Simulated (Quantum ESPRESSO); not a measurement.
# How the atoms sit in HfC

HfC in the cubic space group Fm3̄m; a = 4.627 Å. This is the relaxed structure, by PBE with D3(BJ) dispersion in Quantum ESPRESSO.

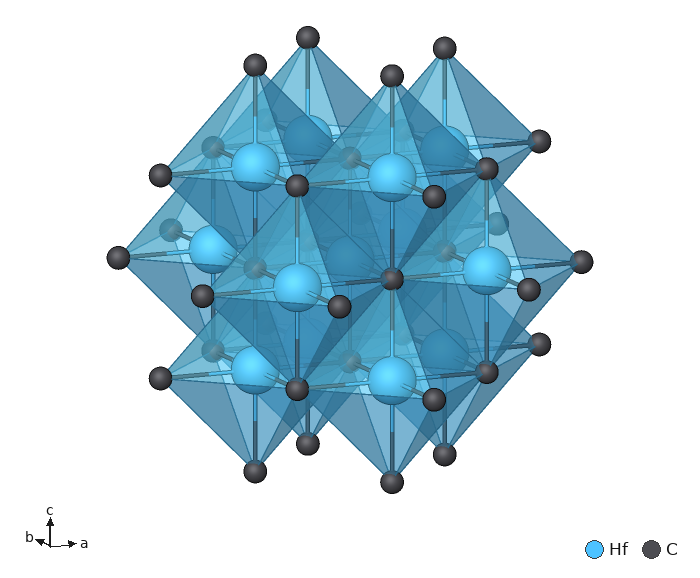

The Hf atoms sit inside the shaded polyhedra. The frame is the conventional cell. Atoms beyond the cell are drawn where they complete the neighbours of those inside.

Each Hf has six C neighbours, 2.31 Å away, at the corners of a regular octahedron. The HfC₆ octahedra share edges and corners with one another. Each C is bound to six Hf. Taken together, the bonds run through the whole crystal in three dimensions.

With 4 formula units in a cell of 99.0 Å³ the density is 12.78 g/cm³.

Cost of the run (Quantum ESPRESSO's pw.x, cell relaxation, PBE+D3(BJ), HfC, 2 atoms, k-mesh 12×12×12, cutoff 612.3 eV): 28 s of wall time on 8 MPI ranks of Arm Neoverse N1, shared host.

[This study's Quantum ESPRESSO runs used version 7.5.]
